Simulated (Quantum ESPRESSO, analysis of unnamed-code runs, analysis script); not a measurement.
# C_Al in AlN (P6_3mc): levels and formation energies (Quantum ESPRESSO)

At which Fermi levels does C_Al in AlN (P6_3mc) change its charge? Model: a cell of 72 host atoms with 1 Al taken out and 1 C put in.

Program: Quantum ESPRESSO 7.5. Level of theory: Quantum ESPRESSO plane-wave DFT, PBEsol, GBRV 1.5 PBEsol potentials. Results are calculated unless marked as measured.

## Step 1: The structure

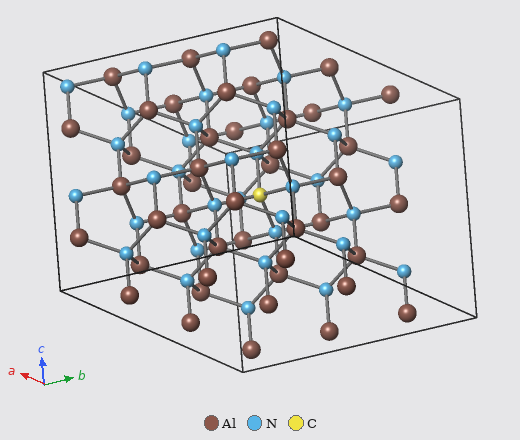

The starting structure, seen from a free direction (aluminium brown, nitrogen blue, carbon yellow). Some periodic images of atoms are drawn too.

The cell holds 72 atoms: 35 Al, 36 N and 1 C. Its edges and angles: a = 9.345 Å, b = 9.345 Å, c = 9.978 Å, α = 90.0°, β = 90.0°, γ = 120.0°. It derives from AlN (space group P6_3mc). Nearest the centre at fractional (0.444, 0.556, 0.500): C34 at 0.00 Å, N11 at 1.89 Å, N43 at 1.89 Å, N35 at 1.89 Å, N40 at 1.90 Å, Al9 at 3.08 Å, Al13 at 3.08 Å, Al41 at 3.08 Å.

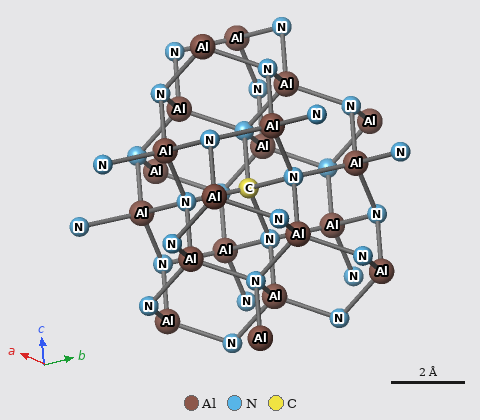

The atoms within 5 Å of the centre.

Coordinates:

```xyz
72
Lattice="9.3450 0.0000 0.0000 -4.6725 8.0930 0.0000 0.0000 0.0000 9.9778" Properties=species:S:1:pos:R:3 pbc="T T T"
Al    1.5575    0.8992    2.4901
Al    0.0000    1.7984    4.9845
N     1.5575    0.8992    4.3946
N     0.0000    1.7984    1.9002
Al    1.5575    0.8992    7.4790
Al    0.0000    1.7984    9.9734
N     1.5575    0.8992    9.3835
N     0.0000    1.7984    6.8891
Al    0.0000    3.5969    2.4901
Al   -1.5575    4.4961    4.9845
N     0.0000    3.5969    4.3946
N    -1.5575    4.4961    1.9002
Al    0.0000    3.5969    7.4790
Al   -1.5575    4.4961    9.9734
N     0.0000    3.5969    9.3835
N    -1.5575    4.4961    6.8891
Al   -1.5575    6.2945    2.4901
Al   -3.1150    7.1938    4.9845
N    -1.5575    6.2945    4.3946
N    -3.1150    7.1938    1.9002
Al   -1.5575    6.2945    7.4790
Al   -3.1150    7.1938    9.9734
N    -1.5575    6.2945    9.3835
N    -3.1150    7.1938    6.8891
Al    4.6725    0.8992    2.4901
Al    3.1150    1.7984    4.9845
N     4.6725    0.8992    4.3946
N     3.1150    1.7984    1.9002
Al    4.6725    0.8992    7.4790
Al    3.1150    1.7984    9.9734
N     4.6725    0.8992    9.3835
N     3.1150    1.7984    6.8891
Al    3.1150    3.5969    2.4901
C     1.5575    4.4961    4.9845
N     3.1150    3.5969    4.3946
N     1.5575    4.4961    1.9002
Al    3.1150    3.5969    7.4790
Al    1.5575    4.4961    9.9734
N     3.1150    3.5969    9.3835
N     1.5575    4.4961    6.8891
Al    1.5575    6.2945    2.4901
Al    0.0000    7.1938    4.9845
N     1.5575    6.2945    4.3946
N     0.0000    7.1938    1.9002
Al    1.5575    6.2945    7.4790
Al    0.0000    7.1938    9.9734
N     1.5575    6.2945    9.3835
N     0.0000    7.1938    6.8891
Al    7.7875    0.8992    2.4901
Al    6.2300    1.7984    4.9845
N     7.7875    0.8992    4.3946
N     6.2300    1.7984    1.9002
Al    7.7875    0.8992    7.4790
Al    6.2300    1.7984    9.9734
N     7.7875    0.8992    9.3835
N     6.2300    1.7984    6.8891
Al    6.2300    3.5969    2.4901
Al    4.6725    4.4961    4.9845
N     6.2300    3.5969    4.3946
N     4.6725    4.4961    1.9002
Al    6.2300    3.5969    7.4790
Al    4.6725    4.4961    9.9734
N     6.2300    3.5969    9.3835
N     4.6725    4.4961    6.8891
Al    4.6725    6.2945    2.4901
Al    3.1150    7.1938    4.9845
N     4.6725    6.2945    4.3946
N     3.1150    7.1938    1.9002
Al    4.6725    6.2945    7.4790
Al    3.1150    7.1938    9.9734
N     4.6725    6.2945    9.3835
N     3.1150    7.1938    6.8891
```

Known beforehand: the electronic dielectric constant, (4.51, 4.51, 4.73) along x, y and z, and the static one, (8.19, 8.19, 9.69) along x, y and z, from a response run on this crystal (DFPT, PBEsol, ph.x of Quantum ESPRESSO) at that run's own cell.

The cell's shortest repeat is 9.3 Å.

## Step 2: Quantum ESPRESSO: the charge states

Each charge needs its own total energy at its own relaxed structure. These runs start from structures relaxed at a lower cutoff in the same cell. A uniform background keeps charged cells neutral.

Method: Quantum ESPRESSO plane-wave DFT, PBEsol, GBRV 1.5 PBEsol potentials. One state in full; the table below says how the others differ.

Contents of pw.in:

```
&CONTROL
  calculation = 'relax'
  prefix = 'pwscf'
  outdir = './tmp'
  pseudo_dir = './pseudo'
  tprnfor = .true.
  disk_io = 'low'
  nstep = 70
  forc_conv_thr = 0.00097
  etot_conv_thr = 0.0001
/
&SYSTEM
  ibrav = 0
  nat = 72
  ntyp = 3
  ecutwfc = 40
  ecutrho = 324
  nbnd = 148
  occupations = 'fixed'
  tot_charge = 1
  nosym = .true.
/
&ELECTRONS
  conv_thr = 7d-08
  electron_maxstep = 100
  mixing_beta = 0.5
/
&IONS
  ion_dynamics = 'bfgs'
/
ATOMIC_SPECIES
Al    26.9815 al_pbesol_v1.uspp.F.UPF
N     14.0070 n_pbesol_v1.2.uspp.F.UPF
C     12.0110 c_pbesol_v1.2.uspp.F.UPF
CELL_PARAMETERS angstrom
   9.3449669907   -0.0000000009    0.0000000000
  -4.6724836458    8.0929788935    0.0000000000
   0.0000000000    0.0000000000    9.9778323650
ATOMIC_POSITIONS crystal
Al     0.2224679529    0.1112472774    0.2493000593
Al     0.1171351970    0.2236230795    0.5011633944
[... 6 atom lines left out ...]
Al     0.2299067659    0.4482558722    0.2523585513
Al     0.1172601366    0.5598191026    0.5012369077
N      0.2605284546    0.4640604030    0.4503792214
[... 1 atom line left out ...]
Al     0.2230548837    0.4447775182    0.7425241362
[... 19 atom lines left out ...]
Al     0.5522863205    0.4480560105    0.2525016563
C      0.4449945716    0.5557155908    0.5029352979
N      0.5370135660    0.4634242736    0.4505235345
[... 1 atom line left out ...]
Al     0.5557626851    0.4447043236    0.7423194738
[... 2 atom lines left out ...]
N      0.4451843729    0.5556591350    0.6583391409
Al     0.5523423993    0.7706975295    0.2523368165
[... 1 atom line left out ...]
N      0.5364326556    0.7398685476    0.4503089225
[... 1 atom line left out ...]
Al     0.5558916805    0.7776454817    0.7424888519
[... 26 atom lines left out ...]
N      0.7788436337    0.8886802899    0.6899192106
K_POINTS crystal
1
0.25 0.25 0.25 1.0
```

Contents of pp_potential.in:

```
&INPUTPP
  prefix = 'pwscf'
  outdir = './tmp'
  filplot = 'potential.dat'
  plot_num = 11
/
&PLOT
  nfile = 1
  filepp(1) = 'potential.dat'
  iflag = 3
  output_format = 6
  fileout = 'potential.cube'
/
```

On the command line:

```bash
> OMP_NUM_THREADS=1 mpirun -n 4 pw.x -in pw.in > pw.out
> OMP_NUM_THREADS=1 mpirun -n 4 pp.x -in pp_potential.in > pp_potential.out
```

The program printed:

```text
[shortened: banners, details of potentials and solvers, and blank lines are left out]
     bravais-lattice index     =            0
     lattice parameter (alat)  =      17.6594  a.u.
     unit-cell volume          =    5092.3587 (a.u.)^3
     number of atoms/cell      =           72
     number of atomic types    =            3
     number of electrons       =       288.00
     number of Kohn-Sham states=          148
     kinetic-energy cutoff     =      40.0000  Ry
     charge density cutoff     =     324.0000  Ry
     scf convergence threshold =      7.0E-08
     mixing beta               =       0.5000
     number of iterations used =            8  plain     mixing
     energy convergence thresh.=      1.0E-04
     force convergence thresh. =      9.7E-04
     Exchange-correlation= SLA  PW   PSX  PSC
                           (   1   4  10   8   0   0   0)
     nstep                     =           70
     crystal axes: (cart. coord. in units of alat)
               a(1) = (   1.000000  -0.000000   0.000000 )
               a(2) = (  -0.500000   0.866025   0.000000 )
               a(3) = (   0.000000   0.000000   1.067723 )
     PseudoPot. # 1 for Al read from file:
     al_pbesol_v1.uspp.F.UPF
     Pseudo is Ultrasoft + core correction, Zval =  3.0
[...]
PseudoPot. # 2 for N  read from file:
     n_pbesol_v1.2.uspp.F.UPF
     Pseudo is Ultrasoft + core correction, Zval =  5.0
     PseudoPot. # 3 for C  read from file:
     c_pbesol_v1.2.uspp.F.UPF
     Pseudo is Ultrasoft + core correction, Zval =  4.0
     atomic species   valence    mass     pseudopotential
     Al                3.00    26.98150     Al( 1.00)
[...]
Forces acting on atoms (cartesian axes, Ry/au):
     atom    1 type  1   force =     0.00032236   -0.00041393   -0.00032212
[...]
Total force =     0.006407     Total SCF correction =     0.000218
[...]
number of scf cycles    =   1
     number of bfgs steps    =   0
     energy             new  =    -976.0671638332 Ry
     new trust radius        =       0.0017283758 bohr
[...]
ATOMIC_POSITIONS (crystal)
Al               0.2224726745        0.1112202115        0.2492829758
[...]
Self-consistent Calculation
     iteration #  1     ecut=    40.00 Ry     beta= 0.50
     total energy              =    -976.06719446 Ry
     estimated scf accuracy    <       0.00000920 Ry
     iteration #  2     ecut=    40.00 Ry     beta= 0.50
[...]
total energy              =    -976.06719720 Ry
     estimated scf accuracy    <       0.00000012 Ry
     iteration #  4     ecut=    40.00 Ry     beta= 0.50
[...]
k = 0.2500 0.4330 0.2341 ( 21770 PWs)   bands (ev):
   -10.0660  -7.8131  -7.5635  -7.5265  -7.2926  -7.1363  -7.0887  -6.8370
[...]
highest occupied, lowest unoccupied level (ev):     6.7157   11.2085
!    total energy              =    -976.06719721 Ry
     estimated scf accuracy    <       0.00000005 Ry
[...]
convergence has been achieved in   4 iterations
     Forces acting on atoms (cartesian axes, Ry/au):
     atom    1 type  1   force =     0.00019756   -0.00026306   -0.00018446
[...]
Total force =     0.004253     Total SCF correction =     0.000489
[...]
bfgs converged in   2 scf cycles and   1 bfgs steps
[...]
End of BFGS Geometry Optimization
     Final energy             =    -976.0671972101 Ry
[...]
ATOMIC_POSITIONS (crystal)
Al               0.2224726745        0.1112202115        0.2492829758
[...]
JOB DONE.
```

The job ended after 2.5 min (4 MPI ranks of Arm Neoverse N1, shared host; peak memory 1.7 GiB; 9.9 min of CPU time).

The runs, on 4 MPI ranks of Arm Neoverse N1, shared host:

```csv
charge,moment held (μB),k-points,occupations,outcome,force calls,largest force component (eV/Å),time
+1,no spin,"one point at (¼, ¼, ¼)",fixed,converged,2,0.023,2.5 min
0,1,"one point at (¼, ¼, ¼)",fixed,converged,3,0.018,7.3 min
```

## Step 3: Corrections and levels

A charged cell interacts with its periodic copies and the background. The energy of a point charge, screened by the host's static dielectric constant, removes the leading part. The potential at far atoms (Gaussian weight of 0.7 Å), less the host's and less the model's, gives a shift, which enters times the charge.

The host is the defect-free supercell at the same k-points; band edges come from the unit cell, dense mesh. Chemical potentials: Al (fcc), C (diamond) and N (N2 molecule), in the same program.

Quantum ESPRESSO, by state, in eV:

```csv
charge,moment (μB),"energy over the host, electrons at the valence top",point-charge term,shift at far sites,its spread,correction
+1,0,-61.199,0.261,-0.037,0.041,0.224
0,1,-57.217,0.000,0.013,0.075,0.000
```

Potentials at atomic sites for charge +1, some of the atoms:

```csv
atom,"distance from the model charge, at the starting site (Å)",potential less the host's (eV),point-charge model (eV)
N11,1.568,-0.109,-0.530
Al9,3.017,-0.114,-0.080
Al10,3.078,-0.151,-0.056
Al58,3.087,-0.150,-0.055
N3,3.652,-0.184,0.007
N67,3.655,-0.184,0.007
N60,4.351,0.059,0.062
Al21,4.388,0.007,0.064
N47,4.686,0.075,0.060
Al57,5.370,0.034,0.086
Al29,5.376,0.043,0.086
N23,5.692,0.042,0.112
Al30,5.872,0.057,0.104
N20,6.209,0.013,0.110
Al54,7.344,0.086,0.130
```

Levels between the charges obtained, the lowest state of each, in eV from the valence top:

```csv
level,corrected,uncorrected
(+1/0),3.757,3.981
```

Limit set by the element alone; other compounds of these elements are not counted. Chemical potentials from the elements' reference states: Al 0.00 eV, N -2.98 eV, C 0.00 eV. Formation energy by charge state (Al-rich; gap 4.08 eV):

```csv
charge,at valence top (eV),at conduction bottom (eV),correction included (eV)
+1,4.45,8.53,0.22
0,8.21,8.21,0.00
```

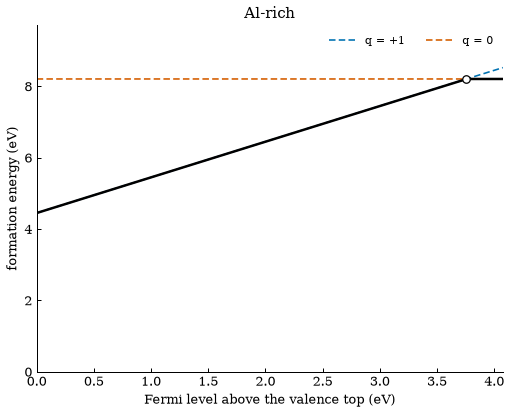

Formation energy against Fermi level; the thick line follows the lowest charge state and circles mark the transition levels.

Limit set by the element alone; other compounds of these elements are not counted. Chemical potentials from the elements' reference states: N 0.00 eV, Al -2.98 eV, C 0.00 eV. Formation energies (N-rich), with the Fermi level at the valence top and at the conduction bottom (gap 4.08 eV):

```csv
charge,at valence top (eV),at conduction bottom (eV),correction included (eV)
+1,1.47,5.54,0.22
0,5.23,5.23,0.00
```

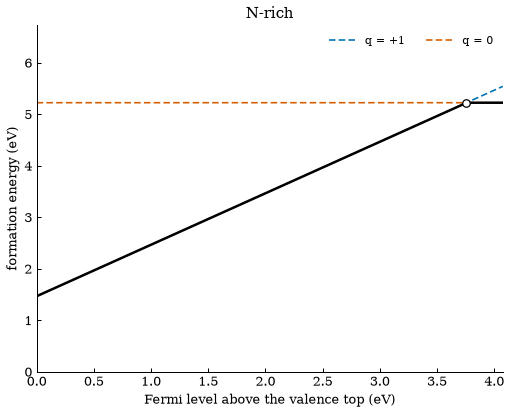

Formation energy against Fermi level; the thick line follows the lowest charge state and circles mark the transition levels.

## Step 4: Results

```json
{"gap of the host": "4.08 eV", "formation energy at charge plus 1, Fermi level at the valence top, the exchanged atoms from their elements": "4.45 eV", "formation energy at charge 0, Fermi level at the valence top, the exchanged atoms from their elements": "8.21 eV"}
```

What this shows: With Quantum ESPRESSO, C_Al has (+1/0) at 3.76 eV from the valence top, in doubt (see the remarks), in a gap of 4.08 eV (charges 0 to +1 were run). The largest correction, 0.224 eV at charge +1, is 0.261 eV from the point charge and -0.037 eV from the shift. (+1/0) stands at 3.76 eV corrected and at 3.97 eV with the shift of the neutral cell alone; the second value is within 0.25 eV of a band edge or past it. The correction assumes a bound carrier. At this k-point the host supercell misses the unit cell's energy on a dense mesh by 0.016 eV an atom, so the levels may move on a mesh. The foreign element is taken from its own standard phase; compounds that it forms with the host's elements would lower its chemical potential, for oxides and fluorides by several eV, and raise these energies as much. Where the chemical potentials rest on the N2 molecule, as in the limit rich in that element, it is taken at 0 K, with no correction of the binding and no zero-point energy. What this leaves open: one k-point off the zone centre stands for the whole zone; PBEsol makes the gap too small and tends to spread out bound carriers.

[Logs are printed without paths, hosts, clocks, repeated set-up lines and the standing remarks that a program may print on its own settings, such as how far it seeks lower states.]

[Hosts, paths, dates, database ids (printed as entryN), source tags and the programs' standing remarks are cut or masked in the printed files.]

[Where a table of states has a column of steps, it counts the stored structures, which are thinned; the runs took as many ionic steps or more.]

[For some hosts the program warned that the k-mesh of the response run may be too coarse for force constants and the static dielectric constant; such warnings are not shown here.]
